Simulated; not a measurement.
# A test for a periodic distortion in a T-TiTe2 monolayer in a cell of 3 units, part 3 of 4

Aim: test whether a periodic distortion survives relaxation in a T-TiTe2 monolayer in a cell of 3 units, and see what it does to the bands. Spin–orbit coupling is left out of the bands unless a step names it.

DFT, PBE, plane-wave PAW, default files, scalar-relativistic (the session's first sound run).

So far, work function, upper face (eV): step 2 (the plain sheet) 4.85; step 3 (relaxation) 4.84.

## Step 4: Unfolding onto the small cell

The supercell folds the bands of 3 small cells together. Projecting each state on the small cell's wave vectors undoes that and gives the initial-state part of what angle-resolved photoemission maps, without matrix elements.

input.yaml reads:

```yaml
crystal:
  lattice:
    - [5.6655, 3.27097795, 0.0]
    - [-5.6655, 3.27097795, 0.0]
    - [0.0, 0.0, 18.4153488]
  atoms:
    - { symbol: Te, position: [0.0008210558, 0.3352005531, 0.5957122437] }
    - { symbol: Te, position: [0.667501821, 0.6685398184, 0.5957145578] }
    - { symbol: Te, position: [0.334163251, 1.0018849014, 0.5957132524] }
    - { symbol: Ti, position: [0.0008143242, 0.0018583375, 0.5016389408] }
    - { symbol: Ti, position: [0.6674794782, 0.3351966662, 0.501635498] }
    - { symbol: Ti, position: [0.3341394635, 0.6685244311, 0.5016440851] }
    - { symbol: Te, position: [0.667489642, 0.0018639566, 0.40756674] }
    - { symbol: Te, position: [0.0008297869, 0.6685430336, 0.4075625408] }
    - { symbol: Te, position: [0.3341582475, 0.3352109221, 0.4075664814] }
kpoints:
  mp_grid: { grid: [12, 12, 1] }
scf:
  occupations: { method: fermi_dirac, width: 0.02 }
  n_extra_bands: 9
hamiltonian:
  xc: pbe
  pseudopotentials: { kind: paw }
output:
  forces: true
  write_potential: true
  volumetric_format: []
  efg: { contact_densities: true }
  dos:
    projected: true
    de: 0.05
    e_range: [-30, 12]
    method: { smearing: { sigma: 0.15, scheme: gaussian } }
  eigenstates:
    kpoints:
      - [0.0, 0.0, 0.0]
      - [-0.05, 0.0, 0.0]
      - [-0.1, 0.0, 0.0]
      - [-0.15, 0.0, 0.0]
      - [-0.2, 0.0, 0.0]
      - [-0.25, 0.0, 0.0]
      # [... 39 more points ...]
      - [0.0, -0.1, 0.0]
      - [0.0, -0.05, 0.0]
    e_range: [-4.0, 2.5]
    unfold: { supercell_matrix: [[2, 1, 0], [-1, 1, 0], [0, 0, 1]] }
```

Launch:

```console
dft run input.yaml --threads 8 --pin off --max-ram 14336MiB --backend cpu --events-out ev --progress --plain --runs-dir out
```

Numbers of over 12 decimals in the logs are rounded to 6 here.

Log:

```text
Warning: the atoms were moved onto the symmetric positions of the space group found under crystal.symmetry.tolerance 1.0e-5 (fractional; no operation is sought that the atoms, as they stand in a round, miss by more than twice it, and no atom is moved by as much as it), and the run uses the moved positions. Before a round's move an operation carried an atom to 7.82e-5 Å from where it should land, the largest such dist [...]
Warning: at least one further symmetry operation maps every atom of the structure, as the run holds it, onto an atom to within 3.04e-5 (fractional), and is not used: no operation is sought that the atoms, as the run holds them, miss by more than 2.00e-5, twice crystal.symmetry.tolerance (1.0e-5). The run uses 2 unitary operations. The run imposes no operation that its atoms and lattice do not hold. Figures that only  [...]
Warning: 16 further operations each map every atom onto an atom to within the bar at which the run's group was sought, crystal.symmetry.tolerance = 1.0e-5 (fractional) or twice it, and were not used: together with those that the run uses (2 unitary) they do not form a group (the best of them misses by 1.67e-5). An atom lies off a symmetric position by an amount comparable with the tolerance. The run imposes no operation that its atoms and lattice do not hold. Figures that only the operations left out would make equal are not made equal, and some can differ by far more than the structure misses those operations by: [rest of the remark cut]
[...]
Te: output.efg is read without spin–orbit coupling, which moves field gradients at and beside such atoms by some per cent and up to a factor of two; PAW files take it under magnetization.noncollinear and magnetization.spin_orbit
[...]
Crystal: 9 atoms, lattice volume = 682.536 Å³
Basis set: ecut = 420 eV, 13225 PW (Γ), exchange–correlation on 90×90×250 points (8 copies of the dense FFT grid, shifted against one another)
Bands: 75, of which v1, the nominal top of the filled ones, is band 66 counted from 1 (65 counted from 0)
Symmetry: 2 space group operations
[...]
k-points: 43 of 144 (time reversal used)
[...]
SCF iter   1: F=—  HF=-49384.973366 eV  |F-HF|=—  |Δ(HF+E_count)|=         —  Δρ=2.76e-3  dr2=1.21e-1  ethr=1.77e-3  ⟨swp⟩=8.0  Hψ=12897  notcnv=0
[...]
SCF iter   8: F=-49384.965102 eV  HF=-49384.965102 eV  |F-HF|=5.43e-9  |Δ(HF+E_count)|=   1.42e-7  Δρ=5.67e-7  dr2=3.68e-9  ethr=7.58e-11  ⟨swp⟩=13.1  Hψ=20995  notcnv=0
SCF 1 converged in 8 iterations: F = -49384.965102 eV  dr2 = 3.68e-9
[...]
SCF converged after 8 iterations
Free energy (F): -49384.965102 eV
[...]
Internal energy: -49384.958957 eV  (E = F + TS)
E sigma→0 (E₀):  -49384.962029 eV
Entropy (-TS):   -0.006145 eV (-0.683 meV/atom)
Fermi energy:    0.461880 eV
[...]
--- Forces (eV/Å), atoms counted from 1 ---
  atom   1  Te     0.00000000    -0.00009425    -0.00722839
  atom   2  Te    -0.00020082    -0.00024856    -0.00742676
  atom   3  Te     0.00020082    -0.00024856    -0.00742676
  atom   4  Ti    -0.00007760     0.00025126     0.00003771
  atom   5  Ti     0.00007760     0.00025126     0.00003771
  atom   6  Ti     0.00000000     0.00047515    -0.00018884
  atom   7  Te     0.00000000    -0.00009789     0.00732145
  atom   8  Te     0.00005355    -0.00014410     0.00743574
  atom   9  Te    -0.00005355    -0.00014410     0.00743574
  max |Σ_I F_I| component: 2.42e-6 eV/Å
--- PAW observables at the nuclei: V_zz in 10²¹ V/m², potentials from the cell's mean, atoms counted from 1 ---
  atom   1  Te V_zz =   -15.752640   η = 0.0008   by run symmetry: allowed
            electrostatic potential = -8638.417352 V   contact ρ = 1468736.529719 e/Å³
  atom   2  Te V_zz =   -15.752593   η = 0.0003   by run symmetry: allowed
            electrostatic potential = -8638.417353 V   contact ρ = 1468736.530545 e/Å³
  atom   3  Te V_zz =   -15.752593   η = 0.0003   by run symmetry: allowed
            electrostatic potential = -8638.417353 V   contact ρ = 1468736.530545 e/Å³
  atom   4  Ti V_zz =    -3.136115   η = 0.0000   by run symmetry: allowed
            electrostatic potential = -2517.490312 V   contact ρ = 56783.112478 e/Å³
  atom   5  Ti V_zz =    -3.136115   η = 0.0000   by run symmetry: allowed
            electrostatic potential = -2517.490312 V   contact ρ = 56783.112478 e/Å³
  atom   6  Ti V_zz =    -3.135975   η = 0.0002   by run symmetry: allowed
            electrostatic potential = -2517.490271 V   contact ρ = 56783.112313 e/Å³
  atom   7  Te V_zz =   -15.753260   η = 0.0006   by run symmetry: allowed
            electrostatic potential = -8638.417364 V   contact ρ = 1468736.530206 e/Å³
  atom   8  Te V_zz =   -15.752561   η = 0.0004   by run symmetry: allowed
            electrostatic potential = -8638.417336 V   contact ρ = 1468736.530849 e/Å³
  atom   9  Te V_zz =   -15.752561   η = 0.0004   by run symmetry: allowed
            electrostatic potential = -8638.417336 V   contact ρ = 1468736.530849 e/Å³
--- Band table (eV; the first three rows and the last of 43) ---
  k-point 0: bands = [... 62 lower, -1.0537, -0.9083, 0.8573, 0.8573, 0.9762, 1.4669, 1.4669, 1.5321, ... 5 higher]
  k-point 1: bands = [... 62 lower, -1.0501, -0.7373, 0.7174, 0.7490, 0.9391, 1.3981, 1.4340, 1.5517, ... 5 higher]
  k-point 2: bands = [... 62 lower, -1.0442, -0.5595, 0.2815, 0.5028, 0.9243, 1.2433, 1.3827, 1.5707, ... 5 higher]
  k-point 42: bands = [... 62 lower, -1.0027, -0.4507, -0.4507, -0.2347, 0.3481, 0.9947, 0.9947, 1.5540, ... 5 higher]
```

Elapsed: 61 s, on 8 threads of Arm Neoverse V2, shared host; peak memory 3.9 GiB.

This step gave:

```yaml
free_energy: -49384.9651 eV
energy_at_zero_smearing: -49384.9620 eV
smearing_term_ts: 0.006145 eV
fermi_energy: 0.4619 eV
symmetry_operations: 2
share_of_occupied_states_in_no_projected_shell: 0.012 of the occupied states in the window
dos_at_the_fermi_level: 4.370 states/eV/cell
work_function_upper_face: 4.859 eV
work_function_lower_face: 4.859 eV
```

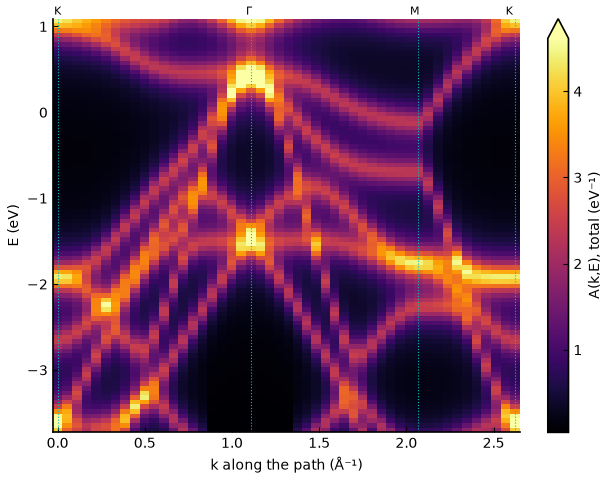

A(k,E), total over k along the path and E. Zero: Fermi level.

Peaks of A(k,E) at the labelled points: for each region the eleven nearest the zero at most, each over 6 % of that point's highest, and the highest may be left out; weight and spread sum the levels within three half widths or 0.3 eV, so near peaks share levels. Peaks of the spectral function:

| point | weight on | E (eV) | A (1/eV) | weight near the peak | rms spread of levels (eV) |
| --- | --- | --- | --- | --- | --- |
| K | total | -3.6 | 4.993 | 3 | 0.107 |
| K | total | -2.66 | 2.445 | 1 | 0 |
| K | total | -1.92 | 4.391 | 2 | 0 |
| Γ | total | -1.5 | 5.465 | 3 | 0.069 |
| Γ | total | 0.42 | 5.908 | 3 | 0.056 |
| Γ | total | 1.06 | 4.602 | 2 | 0 |
| M | total | -2.26 | 2.519 | 1 | 0 |
| M | total | -1.76 | 4.484 | 2 | 0.007 |
| M | total | -0.7 | 2.383 | 1 | 0 |
| M | total | -0.12 | 2.35 | 1 | 0 |

The DOS has structure finer than the step of the table below, so its rows give means over 1 eV, whole bins alone (the curve runs from -13.8 to 0.775 eV). Peaks (eV: height): total -10.3: 15.9, -3.7: 12.4, -1.7: 16.7, 0.4: 9.31; Te 5p -3.7: 9.96, -1.7: 11.1; Ti 3d -10.3: 0.930, -1.6: 5.22, 0.4: 7.72; Te 5s -10.3: 14.5; Ti 4s -11.7: 0.679, -4.0: 0.711.

* holds the states left over by the projection beside any projected weight of its own. The DOS by E, zero at the Fermi level; means over each step; values in states/eV/cell:

| E (eV) | total | Te 5p | Ti 3d | Te 5s | Ti 4s | Ti 4p* |
| --- | --- | --- | --- | --- | --- | --- |
| -13 | 0 | 0 | 0 | 0 | 0 | 0 |
| -12 | 0.985 | 0.0208 | 8.5e-4 | 0.645 | 0.317 | 0.00183 |
| -11 | 5.93 | 0.185 | 0.162 | 5.05 | 0.498 | 0.0274 |
| -10 | 5.09 | 0.0708 | 0.296 | 4.63 | 0.0683 | 0.0210 |
| -9 | 0 | 0 | 0 | 0 | 0 | 0 |
| -8 | 0 | 0 | 0 | 0 | 0 | 0 |
| -7 | 0 | 0 | 0 | 0 | 0 | 0 |
| -6 | 0 | 0 | 0 | 0 | 0 | 0 |
| -5 | 0.714 | 0.495 | 0.0896 | 0.0110 | 0.112 | 0.00567 |
| -4 | 7.36 | 5.62 | 0.779 | 0.273 | 0.562 | 0.119 |
| -3 | 6.49 | 4.78 | 1.22 | 0.162 | 0.197 | 0.127 |
| -2 | 12.5 | 8.30 | 3.67 | 0.213 | 0.0997 | 0.191 |
| -1 | 7.62 | 5.68 | 1.62 | 0.108 | 0.0376 | 0.166 |
| 0 | 4.91 | 1.07 | 3.66 | 0.0353 | 0.0214 | 0.125 |

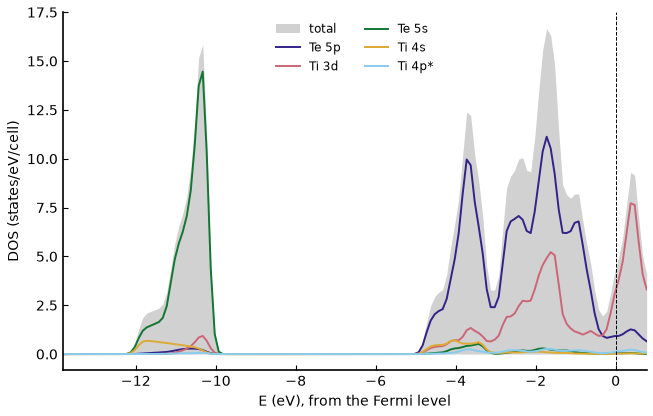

DOS against E.

Sums over each group's atoms; a table of it gives point samples, which can step over narrow peaks. DOS of the group against E, zero at the Fermi level; values in states/eV:

| E (eV) | layer 1: Te 5p | layer 3: Te 5p | layer 2: Ti 3d | layer 3: Te 5s | layer 1: Te 5s | layer 2: Ti 4s |
| --- | --- | --- | --- | --- | --- | --- |
| -12 | 0.00495 | 0.00495 | 2.9e-4 | 0.260 | 0.260 | 0.291 |
| -10 | 0.00740 | 0.00741 | 0.0966 | 0.710 | 0.710 | 0.00892 |
| -8 | 0 | 0 | 0 | 0 | 0 | 0 |
| -6 | 0 | 0 | 0 | 0 | 0 | 0 |
| -4 | 2.62 | 2.62 | 0.693 | 0.143 | 0.143 | 0.657 |
| -2 | 3.92 | 3.92 | 3.54 | 0.115 | 0.115 | 0.121 |
| 0 | 0.458 | 0.458 | 3.22 | 0.0208 | 0.0208 | 0.0235 |

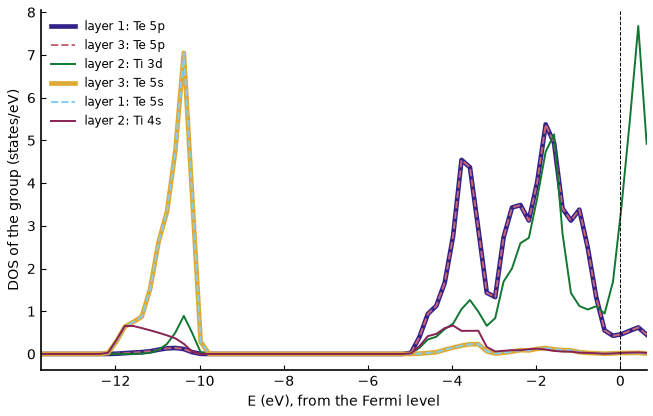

DOS of the group, plotted against E.

This run's widths, added to any smearing of the DOS itself: Gaussian 0.1 eV, Lorentzian 0.2 eV. Table of intensity by binding energy, zero at the Fermi level; values in % of the maximum within 13 eV:

| binding energy (eV) | 21.2 eV | 40.8 eV | 1486.7 eV | 2150 eV | 9251.7 eV |
| --- | --- | --- | --- | --- | --- |
| 0 | 12.2 | 19.3 | 5.62 | 4.98 | 2.50 |
| 2 | 80.9 | 79.8 | 54.2 | 50.4 | 26.2 |
| 4 | 46.0 | 31.6 | 38.2 | 36.0 | 19.6 |
| 6 | 0.883 | 0.732 | 0.823 | 0.782 | 0.488 |
| 8 | 0.317 | 0.359 | 0.706 | 0.692 | 0.596 |
| 10 | 1.75 | 6.68 | 25.0 | 25.0 | 25.0 |
| 12 | - | 1.53 | 7.46 | 7.41 | 7.12 |

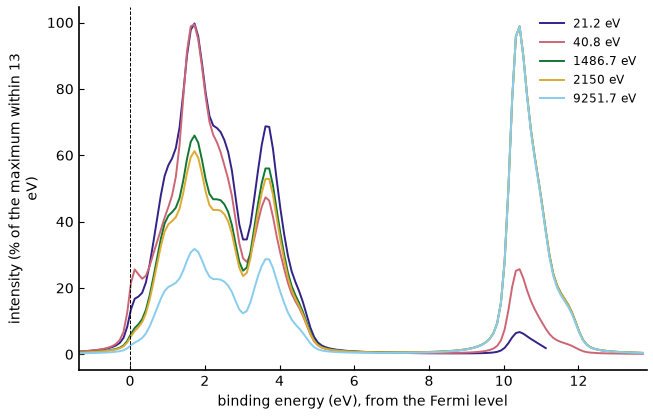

Intensity against binding energy.

Maxima picked by a test of local sharpness, so broad peaks and shoulders can be missing; peaks within 0.45 eV of a curve's cut are left out. Valence peaks, by row:

| photon energy (eV) | binding energy (eV) | height (% of the maximum within 13 eV) | main shell | its share (%) |
| --- | --- | --- | --- | --- |
| 21.2 | 10.4 | 6.76 | Ti 3d | 55.43 |
| 21.2 | 3.65 | 69.56 | Te 5p | 89.91 |
| 21.2 | 1.7 | 100 | Te 5p | 74.46 |
| 40.8 | 10.4 | 26.07 | Te 5s | 59.83 |
| 40.8 | 3.65 | 47.64 | Te 5p | 62.12 |
| 40.8 | 1.7 | 100 | Ti 3d | 64.32 |
| 40.8 | 0.15 | 25.63 | Ti 3d | 84 |
| 1487 | 10.4 | 100 | Te 5s | 97.62 |
| 1487 | 3.7 | 56.72 | Te 5p | 90.22 |
| 1487 | 1.7 | 65.98 | Te 5p | 92.09 |
| 2150 | 10.4 | 100 | Te 5s | 97.97 |
| 2150 | 3.7 | 53.55 | Te 5p | 90.6 |
| 2150 | 1.7 | 61.26 | Te 5p | 94.02 |
| 9252 | 10.4 | 100 | Te 5s | 99.02 |
| 9252 | 3.65 | 29 | Te 5p | 85.01 |
| 9252 | 1.75 | 31.76 | Te 5p | 92.23 |

From the Fermi level. Planar mean, electrostatic potential against z:

| z (Å) | planar mean, electrostatic potential (eV) |
| --- | --- |
| 0 | 4.86 |
| 2 | 4.86 |
| 4 | 4.86 |
| 6 | 4.00 |
| 8 | -3.09 |
| 10 | -4.05 |
| 12 | 1.49 |
| 14 | 4.85 |
| 16 | 4.86 |
| 18 | 4.86 |

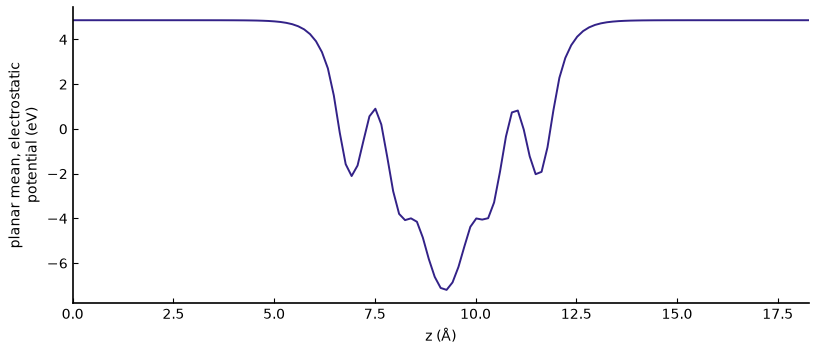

Planar mean, electrostatic potential, plotted against z.

Shapes are the site's partial DOS without matrix elements, which overweights lines from ligand s bands. Table of intensity, Ti L-alpha by emission energy less the core level's binding energy, zero at the Fermi level; read off at these points:

| emission energy less the core level's binding energy (eV) | intensity, Ti L-alpha (% of the unpolarised maximum) |
| --- | --- |
| -13.0 | 0.123 |
| -12.0 | 0.266 |
| -11.0 | 3.12 |
| -10.4 | 13.8 |
| -10.0 | 4.53 |
| -9.0 | 0.358 |
| -8.0 | 0.283 |
| -7.0 | 0.363 |
| -6.0 | 0.610 |
| -5.0 | 2.35 |
| -4.0 | 18.1 |
| -3.0 | 26.5 |
| -2.0 | 80.7 |
| -1.7 | 99.3 |
| -1.0 | 34.1 |
| 0.0 | 24.9 |
| 1.0 | 1.33 |

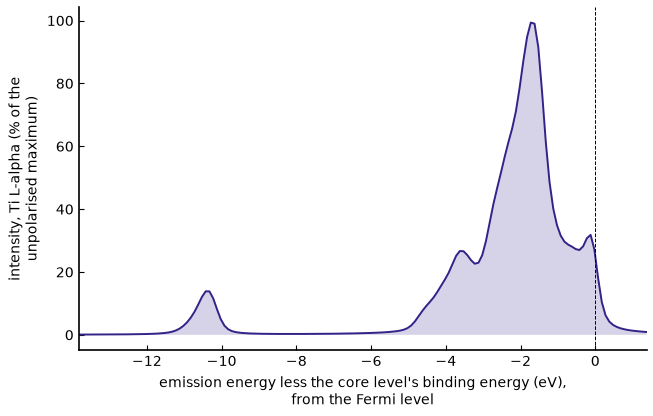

Intensity, Ti L-alpha, plotted against emission energy less the core level's binding energy.

Window up to 0.8 eV. Shell moments, by row:

| element | shell | occupied states an atom | centre of occupied part (eV) | rms width of occupied part (eV) | centre up to the window's top (eV) | rms width up to the window's top (eV) |
| --- | --- | --- | --- | --- | --- | --- |
| Te | 5s | 1.851 | -10.11 | 2.073 | -10.08 | 2.136 |
| Te | 5p | 4.28 | -2.479 | 1.416 | -2.386 | 1.485 |
| Ti | 4s | 0.6322 | -7.16 | 3.891 | -7.051 | 3.968 |
| Ti | 4p* | 0.2308 | -2.808 | 2.457 | -2.294 | 2.54 |
| Ti | 3d | 2.874 | -2.414 | 2.159 | -1.433 | 2.21 |

The spectra weight each projected shell by its atomic cross section (Dirac–Hartree–Slater) and angular factor, for linear light with the analyser at 30° from the polarisation. Broadening, on top of any smearing of the DOS itself: a Gaussian of 0.1 eV and a Lorentzian of 0.2 eV plus 0 times the binding energy (full widths), Fermi edge at 77 K. Each atom is damped by exp[−depth/(λ cos θ)], θ = 75° from the normal, λ from the universal curve. Curves are cut 10 eV under the photon energy, above any shell that the free atom's threshold puts out of reach, or at the lower edge of the window: 11.2 eV at 21.2 eV, 13.8 eV at 40.8 eV, 13.8 eV at 1486.7 eV, 13.8 eV at 2150 eV and 13.8 eV at 9251.7 eV. A star in tables and legends marks shells that hold the states left over by the projection (1.2 % of the filled ones), a stand-in for orbitals that the files don't project on. Dipole terms alone, which is rough above 3 keV; no background, satellites or final-state effects.

How the area divides among the shells (%):

| shell | 21.2 eV | 40.8 eV | 1486.7 eV | 2150 eV | 9251.7 eV |
| --- | --- | --- | --- | --- | --- |
| Te 5s | 0.5 | 6.8 | 37.2 | 39.0 | 56.2 |
| Te 5p | 79.2 | 39.3 | 59.1 | 58.5 | 42.5 |
| Ti 4s | 0.2 | 0.6 | 1.6 | 1.6 | 1.3 |
| Ti 3d | 20.1 | 53.2 | 1.9 | 0.9 | 0.0 |

States with weight above 0.08 nearest the zero at K of the zone, within the window kept, -4.0 to 1.1 eV (levels that the program groups as degenerate share a row):

| E (eV) | weight, total |
| --- | --- |
| -3.58 | 0.50 |
| -3.58 | 0.50 |
| -2.66 | 0.50 |
| -2.66 | 0.50 |
| -1.92 | 0.50 |
| -1.92 | 0.50 |
| -1.92 | 0.50 |
| -1.92 | 0.50 |
| 1.00 | 0.50 |
| 1.00 | 0.50 |

States with weight above 0.08 nearest the zero at Γ of the zone, within the window kept, -4.0 to 1.1 eV (levels that the program groups as degenerate share a row):

| E (eV) | weight, total |
| --- | --- |
| -1.52 | 1.00 |
| -1.52 | 1.00 |
| -1.37 | 1.00 |
| 0.40 | 1.00 |
| 0.40 | 1.00 |
| 0.51 | 1.00 |
| 1.07 | 1.00 |
| 1.07 | 1.00 |

States with weight above 0.08 nearest the zero at M of the zone, within the window kept, -4.0 to 1.1 eV (levels that the program groups as degenerate share a row):

| E (eV) | weight, total |
| --- | --- |
| -3.92 | 1.00 |
| -2.27 | 1.00 |
| -1.77 | 1.00 |
| -1.75 | 1.00 |
| -0.70 | 1.00 |
| -0.11 | 1.00 |

The largest force component on a free atom is 0.007 eV/Å, so the atoms are at rest for these settings too. At the Fermi level the DOS is 4.37 states/eV a cell, and on the broadened curves Ti 3d holds 74 % of the total there.

(Part 3 of 4 ends here.)

[Logs are printed without paths, hosts, clocks, repeated set-up lines and the standing remarks that a program may print on its own settings, such as how far it seeks lower states.]

[Hosts, paths, dates, database ids (printed as entryN), source tags and the programs' standing remarks are cut or masked in the printed files.]

[Maps of the electrostatic potential energy from the program leave out the sawtooth potential of an applied field or a dipole correction, so their vacuum need not be flat; work functions include it.]
